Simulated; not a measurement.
## Single-point calculation, with input and output: AgI

System: AgI (P6₃mc, 4 atoms in the cell).
Method: DFT, PBEsol, all-electron LAPW, Dirac equation with spin-orbit coupling; levels at fixed fractional wave vectors of a strained or displaced cell.

The structure derives from an entry of the Crystallography Open Database. It belongs to a series of runs on one base structure; here: film at in-plane strain -0.005.

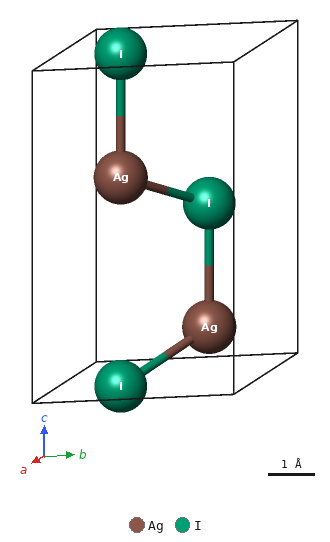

**Figure 1.** The structure as given in the input (ball-and-stick view of the cell of the calculation, seen slightly off an axis). Near neighbours in the crystal (not all of them lie inside the picture): Ag has 4 I at 2.79 Å; I has 4 Ag at 2.79 Å.

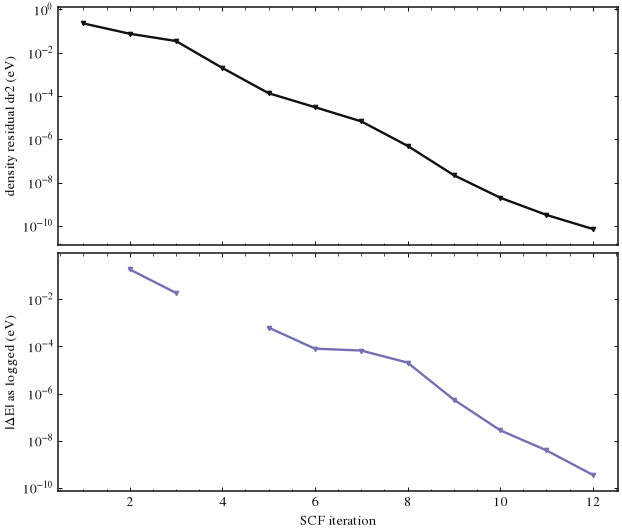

**Figure 2.** Convergence of the self-consistent field: density residual dr2 and size of the energy change against the SCF iteration. The residual falls at every step.

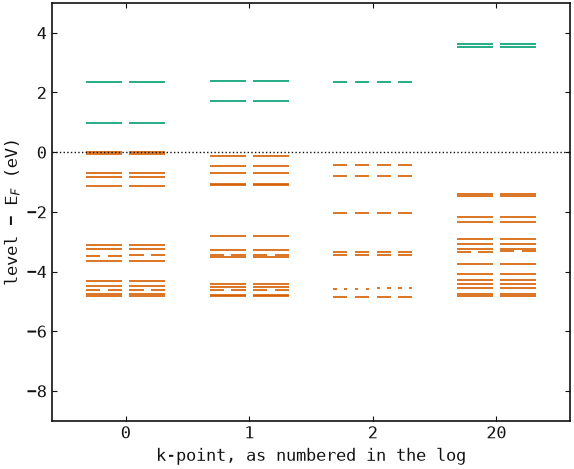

**Figure 3.** Kohn–Sham levels near the Fermi level (dotted) at the few k-points that the log prints; levels within 0.02 eV of each other stand side by side. Among these points the highest filled and lowest empty levels are 0.99 eV apart, which is the gap on the mesh.

These pictures come from the run below.

## Input file
```yaml
crystal:
  lattice:
    - [4.53629884684, 0.0, 0.0]
    - [-2.26814942342, 3.92855004052, 0.0]
    - [0.0, 0.0, 7.49834931439]
  atoms:
    - { symbol: Ag, position: [0.666666666667, 0.333333333333, 0.629062269846] }
    - { symbol: Ag, position: [0.333333333333, 0.666666666667, 0.129062269846] }
    - { symbol: I, position: [0.666666666667, 0.333333333333, 0.000937730154] }
    - { symbol: I, position: [0.333333333333, 0.666666666667, 0.500937730154] }
kpoints:
  mp_grid: { grid: [6, 6, 4] }
scf:
  occupations: { method: fixed }
  convergence: { dr2_threshold: 1.0e-10 }
hamiltonian:
  xc: pbesol
  pseudopotentials: { kind: all_electron, lapw: { basis_error: 0.0005 } }
magnetization:
  noncollinear: true
  spin_orbit: true
output:
  forces: true
  stress: true
  eigenstates:
    kpoints:
      - [0.0, 0.0, 0.0]
      - [0.0, 0.0, -0.5]
      - [-0.5, 0.0, 0.0]
      - [-0.5, 0.5, 0.0]
      - [0.0, -0.5, 0.0]
      - [-0.5, 0.0, -0.5]
      - [-0.5, 0.5, -0.5]
      - [0.0, -0.5, -0.5]
  eigenvalues: true
```

Command:
```bash
dft run input.yaml --threads 1 --pin off --max-ram 3072MiB --backend cpu --events-out ev --progress --plain --runs-dir out
```

## Output
```
LAPW: plane waves up to 8.478 Å⁻¹, error target 5.0e-4 eV per atom; Dirac's equation on spinors; Ag in spheres of 1.408 Å, 29 of its electrons in bands; I in spheres of 1.381 Å, 25 of its electrons in bands (how accurate: hamiltonian.pseudopotentials.lapw.basis_error, Limitations)
Engine: dft, x86_64-unknown-linux-gnu
Pseudopotentials: kind: all_electron
Pseudopotential: Ag, LAPW, valence charge 29, lapw/all_electron/dirac/gaussian/Ag, Dirac's equation, gaussian nucleus
Pseudopotential: I, LAPW, valence charge 25, lapw/all_electron/dirac/gaussian/I, Dirac's equation, gaussian nucleus
Functional definition: PBEsol
  exchange = pbesol_x
  correlation = pbesol_c
davidson cushion auto → on  (no smearing: the cushion is to keep the highest requested band from converging to the state above it; pin scf.eigensolver.cushion to override)
non-collinear run that drives no moment, with spin-orbit: no starting moment large enough to seed its density (crystal.atoms[].spin), no starting occupations that ask for one, no magnetisation constraint and no magnetic field, so the semilocal B_xc is pinned to zero
Crystal: 4 atoms, lattice volume = 133.629 Å³
Basis set: ecut = 273.84014571176897 eV, 1365 PW (Γ), exchange–correlation at level 2
Bands: 130, of which v1, the nominal top of the filled ones, is band 108 counted from 1 (107 counted from 0)
Symmetry: 12 space group operations + 12 with time reversal
Magnetic group: BNS 186.204 (UNI 1434), of the structure as read, at distance tolerance 5.1e-5 Å
k-points: 21 of 144 (time reversal used)
Non-local potential: Ag, projectors of the file, none
Non-local potential: I, projectors of the file, none
Initial density: superposition of atomic densities (chi_scale 0.1, normalization cell, long waves kept (reshape's long-wave potential 0.00 eV rms))
Initial wavefunctions: plane waves of lowest kinetic energy (no species holds an atomic orbital)
Functional: x = pbesol(κ = 0.804, μ = 0.12345679012345678), c = pbesol(β = 0.046)
iter 1 solved again at ethr=2.08e-4 eV; its pass at ethr=1.00e-1 eV (dr2=2.24e-1 eV) is discarded
SCF iter   1: F=—  HF=-676508.817410 eV  |F-HF|=—  |Δ(HF+E_count)|=         —  Δρ=1.14e-2  dr2=2.27e-1  dr2_m=0.00e0 (ungated)  ethr=2.08e-4  |M|=0.00e0 ∫|m|=0.00e0 μB  β_m=0.30  ⟨swp⟩=3.3  Hψ=17273  notcnv=0
preconditioner: auto → Resta (q_TF=auto, 2.633 Å⁻¹)  ε∞=4.4  [insulator: Δε(μ)=0.842 eV  Ē_g=10.402 eV  n_scr=36 (ndim 8)  ℏωp=19.3 eV  f_vac=0.295  ε∞_Penn≈4.4]
spin=Noncollinear: Resta preconditioning applied to the charge; magnetization (m_x, m_y, m_z) channels mix plain (no charge-response kernel on spin).
SCF iter   2: F=—  HF=-676508.630801 eV  |F-HF|=—  |Δ(HF+E_count)|=   1.87e-1  Δρ=7.01e-3  dr2=7.58e-2  dr2_m=0.00e0 (ungated)  ethr=2.08e-4  |M|=0.00e0 ∫|m|=0.00e0 μB  β_m=0.34  ⟨swp⟩=2.2  Hψ=8280  notcnv=0  defer=1
SCF iter   3: F=—  HF=-676508.612147 eV  |F-HF|=—  |Δ(HF+E_count)|=   1.87e-2  Δρ=4.68e-3  dr2=3.49e-2  dr2_m=0.00e0 (ungated)  ethr=7.02e-5  |M|=0.00e0 ∫|m|=0.00e0 μB  β_m=0.57  ⟨swp⟩=2.0  Hψ=8275  notcnv=0
iter 4 solved again at ethr=1.84e-6 eV; its pass at ethr=3.23e-5 eV (dr2=1.99e-3 eV) is discarded
SCF iter   4: F=—  HF=-676508.605286 eV  |F-HF|=—  |Δ(HF+E_count)|=         —  Δρ=9.55e-4  dr2=1.99e-3  dr2_m=0.00e0 (ungated)  ethr=1.84e-6  |M|=0.00e0 ∫|m|=0.00e0 μB  β_m=0.78  ⟨swp⟩=2.0  Hψ=14272  notcnv=0
the basis was enlarged: its passes take 907.7 KiB over the memory plan, 1 of 1 planned eigensolver slots
SCF iter   5: F=—  HF=-676508.605914 eV  |F-HF|=—  |Δ(HF+E_count)|=   6.27e-4  Δρ=2.04e-4  dr2=1.35e-4  dr2_m=0.00e0 (ungated)  ethr=1.84e-6  |M|=0.00e0 ∫|m|=0.00e0 μB  β_m=0.76  ⟨swp⟩=3.0  Hψ=8734  notcnv=0
SCF iter   6: F=—  HF=-676508.605994 eV  |F-HF|=—  |Δ(HF+E_count)|=   8.02e-5  Δρ=1.13e-4  dr2=3.06e-5  dr2_m=0.00e0 (ungated)  ethr=1.25e-7  |M|=0.00e0 ∫|m|=0.00e0 μB  β_m=0.82  ⟨swp⟩=3.4  Hψ=8919  notcnv=0
SCF iter   7: F=—  HF=-676508.606061 eV  |F-HF|=—  |Δ(HF+E_count)|=   6.69e-5  Δρ=4.82e-5  dr2=6.74e-6  dr2_m=0.00e0 (ungated)  ethr=2.84e-8  |M|=0.00e0 ∫|m|=0.00e0 μB  β_m=0.91  ⟨swp⟩=4.0  Hψ=9431  notcnv=0
SCF iter   8: F=—  HF=-676508.606081 eV  |F-HF|=—  |Δ(HF+E_count)|=   2.05e-5  Δρ=1.27e-5  dr2=4.99e-7  dr2_m=0.00e0 (ungated)  ethr=6.24e-9  |M|=0.00e0 ∫|m|=0.00e0 μB  β_m=0.96  ⟨swp⟩=4.0  Hψ=9776  notcnv=0
SCF iter   9: F=—  HF=-676508.606082 eV  |F-HF|=—  |Δ(HF+E_count)|=   5.48e-7  Δρ=3.14e-6  dr2=2.19e-8  dr2_m=0.00e0 (ungated)  ethr=4.62e-10  |M|=0.00e0 ∫|m|=0.00e0 μB  β_m=0.98  ⟨swp⟩=4.0  Hψ=9609  notcnv=0
SCF iter  10: F=—  HF=-676508.606082 eV  |F-HF|=—  |Δ(HF+E_count)|=   2.75e-8  Δρ=1.00e-6  dr2=2.00e-9  dr2_m=0.00e0 (ungated)  ethr=3.57e-11 (applied; sched 2.03e-11)  |M|=0.00e0 ∫|m|=0.00e0 μB  β_m=0.98  ⟨swp⟩=4.0  Hψ=9440  notcnv=0
SCF iter  11: F=—  HF=-676508.606082 eV  |F-HF|=—  |Δ(HF+E_count)|=   3.84e-9  Δρ=3.38e-7  dr2=3.19e-10  dr2_m=0.00e0 (ungated)  ethr=3.23e-11 (applied; sched 1.85e-12)  |M|=0.00e0 ∫|m|=0.00e0 μB  β_m=0.89  ⟨swp⟩=3.0  Hψ=8656  notcnv=0
SCF iter  12: F=-676508.606082 eV  HF=-676508.606082 eV  |F-HF|=4.66e-10  |Δ(HF+E_count)|=  3.49e-10  Δρ=1.53e-7  dr2=7.16e-11  dr2_m=0.00e0 (ungated)  ethr=3.05e-11 (applied; sched 1.00e-12)  |M|=0.00e0 ∫|m|=0.00e0 μB  ⟨swp⟩=2.0  Hψ=8274  notcnv=0
SCF 1 converged in 12 iterations: F = -676508.606082 eV  dr2 = 7.16e-11
NSCF: frozen V_eff on 8 k-points
SCF converged after 12 iterations
Magnetization: |M| = 0.0000 μB,  M = (+0.0000, +0.0000, +0.0000) μB
Absolute magnetization: 0.0000 μB (∫|m|)
  site 0: m = (+0.0000, +0.0000, +0.0000) μB, |m| = 0.0000 μB  (R = 1.41 Å)
  site 1: m = (+0.0000, +0.0000, +0.0000) μB, |m| = 0.0000 μB  (R = 1.41 Å)
  site 2: m = (+0.0000, +0.0000, +0.0000) μB, |m| = 0.0000 μB  (R = 1.38 Å)
  site 3: m = (+0.0000, +0.0000, +0.0000) μB, |m| = 0.0000 μB  (R = 1.38 Å)
Free energy (F): -676508.606082 eV
Harris-Foulkes:  -676508.606082 eV  (|F-HF|=4.66e-10)
Internal energy: -676508.606082 eV  (E = F + TS)
E sigma→0 (E₀):  -676508.606082 eV
Fermi energy:    8.625732 eV
--- Per-component energies (eV) ---
  E_band       = -10393.501137
  E_kinetic    = 713082.899912
  E_xc         = -17722.424780
  E_electrostatic = -1371869.081214  (all electrons and nuclei)
  E_smearing   = -0.000000  (= −TS)
  E_closure    = 0.000000  (closes the sum)
  E_atoms      = -676497.685431  (free atoms, spherical and without spin; not in F)
  Σ components = -676508.606082   (vs F -676508.606082, Δ=0.00e0)
  Basis errors (estimates in eV, not in F): energy 2.2e-4 per atom: plane waves 2.0e-4 (1.2e-4 summed), levels above the bands 0.0e0, relativity 4.6e-8, radial functions 1.7e-5, core shells 9.5e-9; eigenvalues (radial functions only) 5.0e-7; not estimated: angular momenta, meshes, grids; target (lapw.basis_error) 5.0e-4; muffin-tin radii Ag 1.408 Å, I 1.381 Å
--- Forces (eV/Å), atoms counted from 1 ---
  atom   1  Ag     0.00000000     0.00000000     0.00014056
  atom   2  Ag     0.00000000    -0.00000000     0.00014056
  atom   3  I      0.00000000     0.00000000    -0.00014089
  atom   4  I     -0.00000000    -0.00000000    -0.00014089
  max |Σ_I F_I| component: 6.65e-7 eV/Å
--- Stress (GPa, compression-positive) ---
        0.235492       0.000000      -0.000000
        0.000000       0.235492       0.000000
       -0.000000       0.000000       0.019111
  P = ⅓ Tr σ = 0.1634 GPa (1.634 kbar)
--- Band table (eV; the first three rows and the last of 21) ---
  k-point 0: bands = ["-349.1737", "-349.1737", "-349.1737", "-349.1737", "-349.1734", "-349.1734", "-349.1734", "-349.1734", "-342.9457", "-342.9457", "-342.9457", "-342.9457", "-342.9455", "-342.9455", "-342.9455", "-342.9455", "-342.9441", "-342.9441", "-342.9441", "-342.9441", "-166.4070", "-166.4070", "-166.4070", "-166.4070", "-121.1583", "-121.1583", "-121.1583", "-121.1583", "-110.1869", "-110.1869", "-110.1869", "-110.1869", "-110.1839", "-110.1839", "-110.1839", "-110.1839", "-82.1862", "-82.1862", "-82.1862", "-82.1862", "-49.2776", "-49.2776", "-49.2775", "-49.2775", "-44.1662", "-44.1662", "-44.1661", "-44.1661", "-44.1646", "-44.1646", "-44.1646", "-44.1646", "-37.4614", "-37.4614", "-37.4612", "-37.4612", "-37.4579", "-37.4579", "-37.4578", "-37.4578", "-35.7472", "-35.7472", "-35.7471", "-35.7471", "-35.7438", "-35.7438", "-35.7437", "-35.7437", "-35.7417", "-35.7417", "-35.7417", "-35.7417", "-4.5946", "-4.5946", "-4.2831", "-4.2831", "3.8220", "3.8220", "3.8682", "3.8682", "3.9929", "3.9929", "4.0015", "4.0015", "4.1255", "4.1255", "4.2964", "4.2964", "4.9763", "4.9763", "5.1573", "5.1573", "5.1737", "5.1737", "5.3732", "5.3732", "5.5182", "5.5182", "7.4759", "7.4759", "7.8095", "7.8095", "7.9393", "7.9393", "8.5677", "8.5677", "8.6257", "8.6257", "9.6147", "9.6147", "10.9622", "10.9622", "13.8912", "13.8912", "14.1600", "14.1600", "14.1826", "14.1826", "14.9034", "14.9034", "15.0822", "15.0822", "15.6069", "15.6069", "17.0567", "17.0567", "17.0685", "17.0685", "17.0733", "17.0733"]
  k-point 1: bands = ["-349.1737", "-349.1737", "-349.1737", "-349.1737", "-349.1734", "-349.1734", "-349.1734", "-349.1734", "-342.9457", "-342.9457", "-342.9457", "-342.9457", "-342.9455", "-342.9455", "-342.9455", "-342.9455", "-342.9441", "-342.9441", "-342.9441", "-342.9441", "-166.4070", "-166.4070", "-166.4070", "-166.4070", "-121.1583", "-121.1583", "-121.1583", "-121.1583", "-110.1869", "-110.1869", "-110.1869", "-110.1869", "-110.1839", "-110.1839", "-110.1839", "-110.1839", "-82.1862", "-82.1862", "-82.1862", "-82.1862", "-49.2776", "-49.2776", "-49.2776", "-49.2776", "-44.1662", "-44.1662", "-44.1662", "-44.1662", "-44.1646", "-44.1646", "-44.1646", "-44.1646", "-37.4614", "-37.4614", "-37.4612", "-37.4612", "-37.4579", "-37.4579", "-37.4578", "-37.4578", "-35.7472", "-35.7472", "-35.7471", "-35.7471", "-35.7438", "-35.7438", "-35.7437", "-35.7437", "-35.7417", "-35.7417", "-35.7417", "-35.7417", "-4.5510", "-4.5510", "-4.3308", "-4.3308", "3.7891", "3.7891", "3.8410", "3.8410", "4.0038", "4.0038", "4.0157", "4.0157", "4.1029", "4.1029", "4.1936", "4.1936", "5.1049", "5.1049", "5.1783", "5.1783", "5.1903", "5.1903", "5.3423", "5.3423", "5.8037", "5.8037", "7.5294", "7.5294", "7.5706", "7.5706", "7.9246", "7.9246", "8.1476", "8.1476", "8.5003", "8.5003", "10.3290", "10.3290", "11.0058", "11.0058", "13.7409", "13.7409", "14.0855", "14.0855", "14.2260", "14.2260", "14.6843", "14.6843", "14.8519", "14.8519", "14.9407", "14.9407", "17.0944", "17.0944", "17.4424", "17.4424", "17.4823", "17.4823"]
  k-point 2: bands = ["-349.1737", "-349.1737", "-349.1737", "-349.1737", "-349.1734", "-349.1734", "-349.1734", "-349.1734", "-342.9457", "-342.9457", "-342.9457", "-342.9457", "-342.9455", "-342.9455", "-342.9455", "-342.9455", "-342.9441", "-342.9441", "-342.9441", "-342.9441", "-166.4070", "-166.4070", "-166.4070", "-166.4070", "-121.1583", "-121.1583", "-121.1583", "-121.1583", "-110.1869", "-110.1869", "-110.1869", "-110.1869", "-110.1839", "-110.1839", "-110.1839", "-110.1839", "-82.1862", "-82.1862", "-82.1862", "-82.1862", "-49.2776", "-49.2776", "-49.2776", "-49.2776", "-44.1662", "-44.1662", "-44.1662", "-44.1662", "-44.1646", "-44.1646", "-44.1646", "-44.1646", "-37.4613", "-37.4613", "-37.4613", "-37.4613", "-37.4578", "-37.4578", "-37.4578", "-37.4578", "-35.7471", "-35.7471", "-35.7471", "-35.7471", "-35.7438", "-35.7438", "-35.7438", "-35.7438", "-35.7417", "-35.7417", "-35.7417", "-35.7417", "-4.4430", "-4.4430", "-4.4430", "-4.4430", "3.7848", "3.7848", "3.7848", "3.7848", "4.0551", "4.0551", "4.0551", "4.0551", "4.0706", "4.0706", "4.0706", "4.0706", "5.1739", "5.1739", "5.1739", "5.1739", "5.2673", "5.2673", "5.2673", "5.2673", "6.6011", "6.6011", "6.6011", "6.6011", "7.8183", "7.8183", "7.8183", "7.8183", "8.2073", "8.2073", "8.2073", "8.2073", "10.9672", "10.9672", "10.9672", "10.9672", "13.9019", "13.9019", "13.9019", "13.9019", "14.3143", "14.3143", "14.3143", "14.3143", "14.4674", "14.4674", "14.4674", "14.4674", "17.5285", "17.5285", "17.5285", "17.5285", "18.4749", "18.4749"]
  k-point 20: bands = ["-349.1737", "-349.1737", "-349.1737", "-349.1737", "-349.1734", "-349.1734", "-349.1734", "-349.1734", "-342.9457", "-342.9457", "-342.9457", "-342.9457", "-342.9455", "-342.9455", "-342.9455", "-342.9455", "-342.9441", "-342.9441", "-342.9441", "-342.9441", "-166.4070", "-166.4070", "-166.4070", "-166.4070", "-121.1583", "-121.1583", "-121.1583", "-121.1583", "-110.1869", "-110.1869", "-110.1869", "-110.1869", "-110.1839", "-110.1839", "-110.1839", "-110.1839", "-82.1862", "-82.1862", "-82.1862", "-82.1862", "-49.2776", "-49.2776", "-49.2776", "-49.2776", "-44.1662", "-44.1662", "-44.1662", "-44.1662", "-44.1647", "-44.1647", "-44.1646", "-44.1646", "-37.4614", "-37.4614", "-37.4612", "-37.4612", "-37.4580", "-37.4580", "-37.4579", "-37.4579", "-35.7471", "-35.7471", "-35.7470", "-35.7470", "-35.7439", "-35.7439", "-35.7438", "-35.7438", "-35.7417", "-35.7417", "-35.7417", "-35.7417", "-4.1980", "-4.1980", "-4.1921", "-4.1921", "3.8015", "3.8015", "3.8718", "3.8718", "4.0626", "4.0626", "4.2004", "4.2004", "4.3495", "4.3495", "4.5591", "4.5591", "4.8887", "4.8887", "5.2938", "5.2938", "5.3107", "5.3107", "5.3953", "5.3953", "5.5602", "5.5602", "5.7022", "5.7022", "6.2949", "6.2949", "6.4623", "6.4623", "7.1568", "7.1568", "7.2116", "7.2116", "12.1493", "12.1493", "12.2492", "12.2492", "13.8010", "13.8010", "13.9748", "13.9748", "14.1655", "14.1655", "14.4199", "14.4199", "16.4246", "16.4246", "16.5651", "16.5651", "16.7300", "16.7300", "16.9099", "16.9099", "19.2048", "19.2048"]
```

## Summary

- outcome: converged
- space group (tolerance 0.01 Å): P6₃mc (186)
- electrons in bands (core shells apart): 108
- free energy: −676508.6061 eV
- Fermi energy: 8.626 eV
- gap on the k-point mesh: 0.99 eV
- net moment of the cell: 0.00 μB
- integrated absolute moment: 0.00 μB
- pressure: 0.16 GPa
- largest force (length of the vector): under 0.001 eV/Å
- hardware: 1 thread of Intel Xeon (Granite Rapids), 64 GiB of memory available, shared host
- wall time: 4.8 min
- peak memory: 1.3 GiB
